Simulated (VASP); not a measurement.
# CsCdN3O6 with PBE: from relaxation to properties

Wanted: the relaxed cell of CsCdN3O6 and its properties. The steps: full relaxation (PBE), second relaxation, density, ELF and potential (PBE), bands along the symmetry lines (PBE), density of states (PBE), field gradients at the nuclei (PBE), core levels (PBE), volume scan with PBE and fit for PBE. The start is a cell from a database of measured crystal structures.

Program: VASP 6.6.1. Level of theory: PBE; plane waves and PAW (Cs_sv, Cd, O, N). Results are calculated unless marked as measured.

The database entry behind the starting cell is an old determination (1935), so it need not match the best structure at ambient conditions.

### 1. Starting point

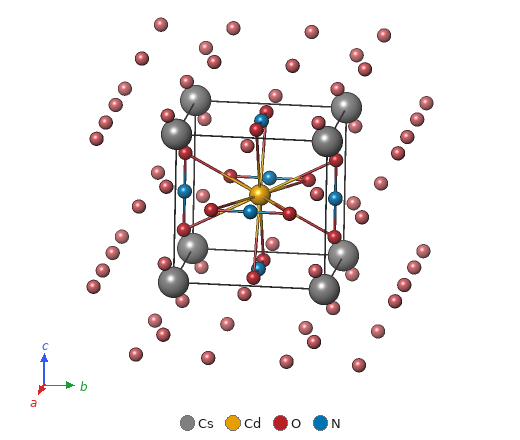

The cell as given, slightly off an axis (caesium grey, cadmium orange, oxygen red, nitrogen blue). Some periodic images of atoms are drawn too.

### 2. Full relaxation (PBE)

Properties are meant for the cell that this level of theory prefers, so cell and atoms are relaxed first (ISIF = 3) until forces and stress are small; EDIFFG sets the threshold. PBE, the usual starting point, adds the gradient of the density.

Input file INCAR:

```
SYSTEM = CsCdN3O6
PREC = Accurate
ENCUT = 520
EDIFF = 1E-06
NELM = 100
ISMEAR = -1
SIGMA = 0.05
LREAL = .FALSE.
ALGO = Normal
GGA = PE
NBANDS = 47
LORBIT = 11
LWAVE = .FALSE.
LCHARG = .FALSE.
KPAR = 4
IBRION = 2
NSW = 60
ISIF = 3
EDIFFG = -0.01
```

Input file POSCAR:

```
CsCdN3O6
1.0
    5.3900000000      0.0000000000      0.0000000000
    0.0000000000      5.3900000000      0.0000000000
    0.0000000000      0.0000000000      5.3900000000
Cs Cd O N
1 1 6 3
Direct
    0.0000000000      0.0000000000      0.0000000000
    0.5000000000      0.5000000000      0.5000000000
    0.7600000000      0.5000000000      0.0000000000
    0.2400000000      0.5000000000      0.0000000000
    0.5000000000      0.0000000000      0.7600000000
    0.5000000000      0.0000000000      0.2400000000
    0.0000000000      0.7600000000      0.5000000000
    0.0000000000      0.2400000000      0.5000000000
    0.5000000000      0.5000000000      0.0000000000
    0.5000000000      0.0000000000      0.5000000000
    0.0000000000      0.5000000000      0.5000000000
```

Input file KPOINTS:

```
Automatic mesh
0
Gamma
4 4 4
0 0 0
```

The projector-augmented-wave data sets are Cs_sv, Cd, O and N (PBE family, release 64).

Command:

```console
$ mpirun -np 4 vasp_std
```

What it wrote:

```text
[banner, memory and clock lines left out]
running    4 mpi-ranks, on    1 nodes
 distrk:  each k-point on    1 cores,    4 groups
 distr:  one band on    1 cores,    1 groups

 POSCAR found type information on POSCAR CsCdO N
 POSCAR found :  4 types and      11 ions
 LDA part: xc-table for (Slater+PW92), standard interpolation
 POSCAR, INCAR and KPOINTS ok, starting setup
 FFT: planning ... GRIDC
 FFT: planning ... GRID_SOFT
 FFT: planning ... GRID
 WAVECAR not read
 entering main loop
       N       E                     dE             d eps       ncg     rms          rms(c)
DAV:   1     0.500166581200E+03    0.50017E+03   -0.38460E+04  1034   0.146E+03
DAV:   2    -0.130016476171E+02   -0.51317E+03   -0.49767E+03  1246   0.337E+02
DAV:   3    -0.511725560428E+02   -0.38171E+02   -0.37302E+02  1147   0.959E+01
DAV:   4    -0.518496411657E+02   -0.67709E+00   -0.67317E+00  1224   0.126E+01
DAV:   5    -0.518636550134E+02   -0.14014E-01   -0.14000E-01  1208   0.170E+00    0.136E+01
DAV:   6    -0.490511389150E+02    0.28125E+01   -0.14364E+01  1414   0.288E+01    0.951E+00
DAV:   7    -0.483432966614E+02    0.70784E+00   -0.32869E+00  1213   0.104E+01    0.442E+00
DAV:   8    -0.482685096173E+02    0.74787E-01   -0.43451E-01  1188   0.402E+00    0.160E+00
DAV:   9    -0.482649741804E+02    0.35354E-02   -0.40385E-02  1245   0.125E+00    0.525E-01
DAV:  10    -0.482664124200E+02   -0.14382E-02   -0.72591E-03  1174   0.452E-01    0.160E-01
DAV:  11    -0.482666955902E+02   -0.28317E-03   -0.51025E-04  1236   0.113E-01    0.687E-02
DAV:  12    -0.482667739061E+02   -0.78316E-04   -0.85738E-05  1182   0.501E-02    0.212E-02
DAV:  13    -0.482667834555E+02   -0.95494E-05   -0.12482E-05  1182   0.201E-02    0.577E-03
DAV:  14    -0.482667844452E+02   -0.98976E-06   -0.28000E-06   933   0.100E-02
   1 F= -.48266784E+02 E0= -.48201068E+02  d E =-.482668E+02
 curvature:   0.00 expect dE= 0.000E+00 dE for cont linesearch  0.000E+00
 trial: gam= 0.00000 g(F)=  0.389E+01 g(S)=  0.504E+00 ort = 0.000E+00 (trialstep = 0.100E+01)
 search vector abs. value=  0.439E+01
 bond charge predicted
       N       E                     dE             d eps       ncg     rms          rms(c)
DAV:   1    -0.475133008857E+02    0.75348E+00   -0.99075E+02  1034   0.178E+02    0.141E+01
DAV:   2    -0.493966118628E+02   -0.18833E+01   -0.41671E+01  1104   0.351E+01    0.587E+00
DAV:   3    -0.490675417153E+02    0.32907E+00   -0.59974E-01  1229   0.489E+00    0.324E+00
DAV:   4    -0.489547740395E+02    0.11277E+00   -0.31150E-01  1198   0.297E+00    0.679E-01
DAV:   5    -0.489564516070E+02   -0.16776E-02   -0.30273E-02  1111   0.923E-01    0.277E-01
DAV:   6    -0.489566619839E+02   -0.21038E-03   -0.16366E-03  1246   0.212E-01    0.126E-01
DAV:   7    -0.489567523795E+02   -0.90396E-04   -0.27564E-04  1218   0.108E-01    0.337E-02
DAV:   8    -0.489567623677E+02   -0.99882E-05   -0.29518E-05  1222   0.324E-02    0.132E-02
DAV:   9    -0.489567634518E+02   -0.10841E-05   -0.50266E-06  1163   0.116E-02    0.461E-03
DAV:  10    -0.489567636883E+02   -0.23655E-06   -0.68402E-07   742   0.544E-03
   2 F= -.48956764E+02 E0= -.48876547E+02  d E =-.689979E+00
[... from here on, the cycles between the ionic steps are left out ...]
   3 F= -.50033666E+02 E0= -.49960914E+02  d E =-.176688E+01
   4 F= -.50034441E+02 E0= -.49961470E+02  d E =-.176766E+01
   5 F= -.50559993E+02 E0= -.50469147E+02  d E =-.525551E+00
   6 F= -.50415710E+02 E0= -.50279557E+02  d E =-.381268E+00
   7 F= -.50780091E+02 E0= -.50666600E+02  d E =-.745649E+00
   8 F= -.51003998E+02 E0= -.50884827E+02  d E =-.223907E+00
   9 F= -.51271194E+02 E0= -.51136990E+02  d E =-.491103E+00
  10 F= -.51271919E+02 E0= -.51136962E+02  d E =-.491828E+00
  11 F= -.51274855E+02 E0= -.51138986E+02  d E =-.293559E-02
  12 F= -.51278953E+02 E0= -.51140799E+02  d E =-.703377E-02
  13 F= -.51279206E+02 E0= -.51140359E+02  d E =-.728721E-02
 curvature:  -1.39 expect dE=-0.135E-02 dE for cont linesearch -0.845E-07
 trial: gam=-0.14151 g(F)=  0.585E-03 g(S)=  0.384E-03 ort = 0.743E-04 (trialstep = 0.255E+00)
 search vector abs. value=  0.277E-02
 bond charge predicted
       N       E                     dE             d eps       ncg     rms          rms(c)
DAV:   1    -0.512805181168E+02   -0.13110E-02   -0.27213E-02  1132   0.947E-01    0.236E-01
DAV:   2    -0.512794581996E+02    0.10599E-02   -0.30930E-03  1125   0.308E-01    0.675E-02
DAV:   3    -0.512793532839E+02    0.10492E-03   -0.37511E-04  1224   0.987E-02    0.354E-02
DAV:   4    -0.512793472066E+02    0.60774E-05   -0.22671E-05  1123   0.256E-02    0.197E-02
DAV:   5    -0.512793467483E+02    0.45827E-06   -0.87220E-06  1137   0.141E-02
  14 F= -.51279347E+02 E0= -.51140713E+02  d E =-.140407E-03
 trial-energy change:   -0.000140  1 .order   -0.000143   -0.000245   -0.000042
 step:   0.3088(harm=  0.3088)  dis= 0.00008  next Energy=   -51.279354 (dE=-0.148E-03)
 reached required accuracy - stopping structural energy minimisation
```

Run time: 2.1 min. Hardware: 4 MPI ranks of Intel Xeon 6975P-C (Granite Rapids), shared host; peak memory 1.2 GiB; 8.5 min of CPU time.

Lines that name or quote the potential files are left out of all logs, and their timing lines are given in words.

From OUTCAR (step 2):

```text
ion  position               nearest neighbor table
   1  0.000  0.000  0.000-
   2  0.500  0.500  0.500-   9 2.69  10 2.69  11 2.69   9 2.69  10 2.69  11 2.69
   3  0.760  0.500  0.000-   9 1.40
   4  0.240  0.500  0.000-   9 1.40
   5  0.500  0.000  0.760-  10 1.40
   6  0.500  0.000  0.240-  10 1.40
   7  0.000  0.760  0.500-  11 1.40
   8  0.000  0.240  0.500-  11 1.40
   9  0.500  0.500  0.000-   3 1.40   4 1.40   2 2.69   2 2.69
  10  0.500  0.000  0.500-   5 1.40   6 1.40   2 2.69   2 2.69
  11  0.000  0.500  0.500-   7 1.40   8 1.40   2 2.69   2 2.69

  LATTYP: Found a simple cubic cell.
 ALAT       =     5.3900000000

 Subroutine GETGRP returns: Found 24 space group operations
 (whereof 24 operations were pure point group operations)

The static configuration has the point symmetry T_h .

 Found     11 irreducible k-points:

   k-points           NKPTS =     11   k-points in BZ     NKDIM =     11   number of bands    NBANDS=     47

   dimension x,y,z NGX =    40 NGY =   40 NGZ =   40
   dimension x,y,z NGXF=    80 NGYF=   80 NGZF=   80

   ENCUT  =  520.0 eV  38.22 Ry    6.18 a.u.  10.02 10.02 10.02*2*pi/ulx,y,z

   NELECT =      72.0000    total number of electrons

 k-points in reciprocal lattice and weights: Automatic mesh
   0.00000000  0.00000000  0.00000000       0.016
   0.25000000  0.00000000  0.00000000       0.094
   0.50000000  0.00000000  0.00000000       0.047
   0.25000000  0.25000000  0.00000000       0.188
   0.50000000  0.25000000  0.00000000       0.094
  -0.25000000  0.50000000  0.00000000       0.094
   0.50000000  0.50000000  0.00000000       0.047
   0.25000000  0.25000000  0.25000000       0.125
   0.50000000  0.25000000  0.25000000       0.188
   0.50000000  0.50000000  0.25000000       0.094
   0.50000000  0.50000000  0.50000000       0.016

 average (electrostatic) potential at core
       1 -50.2041       2 -39.5965       3 -77.3176       4 -77.3176       5 -77.3176
       6 -77.3176       7 -77.3176       8 -77.3176       9 -72.2859      10 -72.2859
      11 -72.2859

 E-fermi :   2.1975

 k-point     1 :       0.0000    0.0000    0.0000
  band No.  band energies     occupation
    ...
     33      -3.3362      2.00000
     34      -0.5941      2.00000
     35       2.1211      1.64353
     36       2.1211      1.64353
     37       2.1211      1.64353
     38       2.3976      0.03587
     39       2.3976      0.03587
     40       2.3976      0.03587
     41       3.7527      0.00000
     42       3.8396      0.00000
    ...

 k-point     2 :       0.2500    0.0000    0.0000
  band No.  band energies     occupation
    ...
     33      -3.3448      2.00000
     34      -0.2803      2.00000
     35       2.0853      1.80833
     36       2.1332      1.56694
     37       2.1825      1.14855
     38       2.2873      0.28456
     39       2.3454      0.09866
     40       2.3760      0.05475
     41       3.4254      0.00000
     42       4.0490      0.00000
    ...

 k-point     3 :       0.5000    0.0000    0.0000
  band No.  band energies     occupation
    ...
     33      -3.3485      2.00000
     34       0.1162      2.00000
     35       2.1128      1.68934
     36       2.1434      1.49332
     37       2.1679      1.28754
     38       2.2849      0.29664
     39       2.2957      0.24593
     40       2.3145      0.17569
     41       2.8870      0.00000
     42       4.2935      0.00000
    ...

  Total       -0.0296975     -0.0296975     -0.0296975     -0.0000000     -0.0000000     -0.0000000
  in kB       -0.2377222     -0.2377222     -0.2377222     -0.0000000     -0.0000000     -0.0000000
  external PRESSURE =      -0.2377222 kB  Pullay stress =       0.0000000 kB

  energy-cutoff  :      520.00
  volume of cell :      200.15
      direct lattice vectors                 reciprocal lattice vectors
     5.849518930  0.000000000  0.000000000     0.170954229 -0.000000000  0.000000000
     0.000000000  5.849518930  0.000000000    -0.000000000  0.170954229 -0.000000000
    -0.000000000  0.000000000  5.849518930    -0.000000000 -0.000000000  0.170954229

 POSITION                                       TOTAL-FORCE (eV/Angst)
 -----------------------------------------------------------------------------------
      0.00000      0.00000      0.00000         0.000000      0.000000      0.000000
      2.92476      2.92476      2.92476         0.000000      0.000000      0.000000
      4.17085      2.92476      0.00000        -0.008500     -0.000000     -0.000000
      1.67867      2.92476      0.00000         0.008500      0.000000      0.000000
      2.92476      0.00000      4.17085         0.000000     -0.000000     -0.008500
      2.92476      0.00000      1.67867         0.000000      0.000000      0.008500
      0.00000      4.17085      2.92476         0.000000     -0.008500     -0.000000
      0.00000      1.67867      2.92476         0.000000      0.008500      0.000000
      2.92476      2.92476      0.00000         0.000000      0.000000      0.000000
      2.92476      0.00000      2.92476         0.000000      0.000000      0.000000
      0.00000      2.92476      2.92476         0.000000      0.000000      0.000000
 -----------------------------------------------------------------------------------
    total drift:                               -0.000000      0.000000     -0.000000

  FREE ENERGIE OF THE ION-ELECTRON SYSTEM (eV)
  ---------------------------------------------------
  free  energy   TOTEN  =       -51.2793467483 eV

  energy  without entropy=      -51.0020802189  energy(sigma->0) =      -51.14071348

 reached required accuracy - stopping structural energy minimisation

 total charge
# of ion       s       p       d       tot
------------------------------------------
    1        1.837   4.716   0.018   6.571
    2        0.779   0.033   9.526  10.338
    3        1.615   3.378   0.000   4.992
    4        1.615   3.378   0.000   4.992
    5        1.615   3.378   0.000   4.992
    6        1.615   3.378   0.000   4.992
    7        1.615   3.378   0.000   4.992
    8        1.615   3.378   0.000   4.992
    9        1.188   2.601   0.000   3.788
   10        1.188   2.601   0.000   3.788
   11        1.188   2.601   0.000   3.788
--------------------------------------------------
tot         15.867  32.817   9.544  58.229

[... 3 further parts left out ...]
```

The run has no spin, yet a partly filled p shell of the light anion may carry a moment. The k-mesh is coarse for a metal. After so large a change of volume the plane waves of the start cell no longer fit, so the final stress carries a basis-set error. The run keeps the 24 symmetry operations of its start, so it cannot find a distortion of lower symmetry.

Relaxation path:

| step | energy less that of the first step (eV) | largest force (eV/Å) | pressure (GPa) | volume (Å³) |
| --- | --- | --- | --- | --- |
| 1 | 0.0000 | 3.6651 | -6.33 | 156.59 |
| 2 | -0.6900 | 4.5592 | 23.69 | 144.18 |
| 3 | -1.7669 | 0.6409 | 6.97 | 148.72 |
| 4 | -1.7677 | 0.5168 | 7.40 | 148.56 |
| 5 | -2.2932 | 0.3306 | 7.17 | 159.46 |
| 6 | -2.1489 | 4.8875 | 11.16 | 190.62 |
| 7 | -2.5133 | 2.1620 | 8.86 | 173.04 |
| 8 | -2.7372 | 1.4728 | 6.20 | 178.96 |
| 9 | -3.0044 | 0.1884 | 0.10 | 196.00 |
| 10 | -3.0051 | 0.2678 | -0.19 | 196.94 |
| 11 | -3.0081 | 0.2183 | -0.18 | 197.75 |
| 12 | -3.0122 | 0.0864 | -0.15 | 199.82 |
| 13 | -3.0124 | 0.0449 | -0.14 | 200.46 |
| 14 | -3.0126 | 0.0085 | -0.02 | 200.15 |

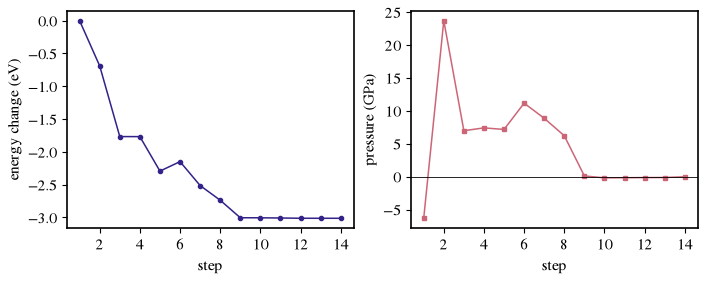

Energy and pressure along the relaxation.

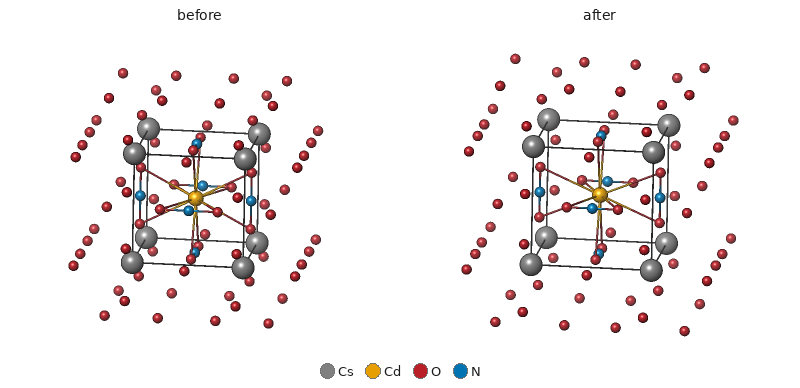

The structure before and after the relaxation, drawn at the same scale.

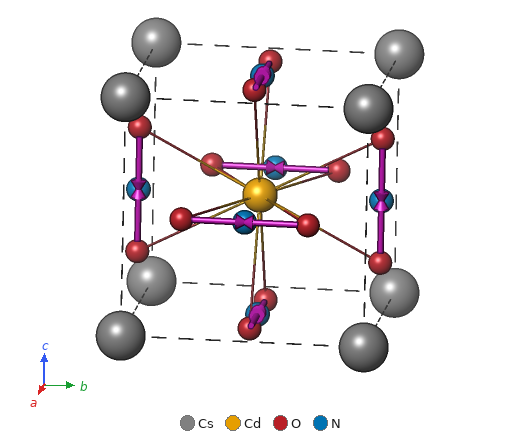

Displacements in the relaxation, exaggerated, measured against the changing cell; the longest in the cell stands for 0.27 Å. Some periodic images of atoms are drawn too.

| conventional cell, symmetrised | before | after | change |
| --- | --- | --- | --- |
| a (Å) | 5.390 | 5.850 | +8.5 % |
| b (Å) | 5.390 | 5.850 | +8.5 % |
| c (Å) | 5.390 | 5.850 | +8.5 % |
| volume (Å³/atom) | 14.24 | 18.20 | +27.8 % |

The atoms that moved most (Å, as changes of fractional coordinates times the final cell):

| atom | dx | dy | dz | length |
| --- | --- | --- | --- | --- |
| O4 | 0.275 | 0.000 | 0.000 | 0.275 |
| O6 | 0.000 | 0.000 | 0.275 | 0.275 |
| O8 | 0.000 | 0.275 | 0.000 | 0.275 |
| O3 | -0.275 | 0.000 | 0.000 | 0.275 |
| O5 | 0.000 | 0.000 | -0.275 | 0.275 |
| O7 | 0.000 | -0.275 | 0.000 | 0.275 |

Final coordinates:

```xyz
11
Lattice="5.8495 0.0000 0.0000 0.0000 5.8495 0.0000 0.0000 0.0000 5.8495" Properties=species:S:1:pos:R:3 pbc="T T T"
Cs    0.0000    0.0000    0.0000
Cd    2.9248    2.9248    2.9248
O     4.1709    2.9248    0.0000
O     1.6787    2.9248    0.0000
O     2.9248    0.0000    4.1709
O     2.9248    0.0000    1.6787
O     0.0000    4.1709    2.9248
O     0.0000    1.6787    2.9248
N     2.9248    2.9248    0.0000
N     2.9248    0.0000    2.9248
N     0.0000    2.9248    2.9248
```

This step gave:

```yaml
electrons: 72
bands: 47
irreducible_k_points: 11
symmetry_operations: 24
free_energy_toten: -51.2793 eV
energy_at_zero_smearing: -51.1407 eV
fermi_energy: 2.197 eV
pressure: -0.02377 GPa
metallic: yes
scf_cycles_over_all_ionic_steps: 126
```

It ends with a largest force of 0.009 eV/Å and a pressure of -0.02 GPa. The volume lies +27.8 % from that of the database's start. That is far more than a functional's usual error.

[end of part 1 of 7]

[Lines on the potential files, build, host, timing and source positions are cut from VASP's logs without a mark.]

[Logs are printed without paths, hosts, clocks, repeated set-up lines and the standing remarks that a program may print on its own settings, such as how far it seeks lower states.]

[Hosts, paths, dates, database ids (printed as entryN), source tags and the programs' standing remarks are cut or masked in the printed files.]

[A measured line is paired with the nearest computed mode of its activity, which favours agreement.]

[In band tables of VASP the shares of atoms and orbitals are scaled to a sum of 1 inside the atoms' spheres.]
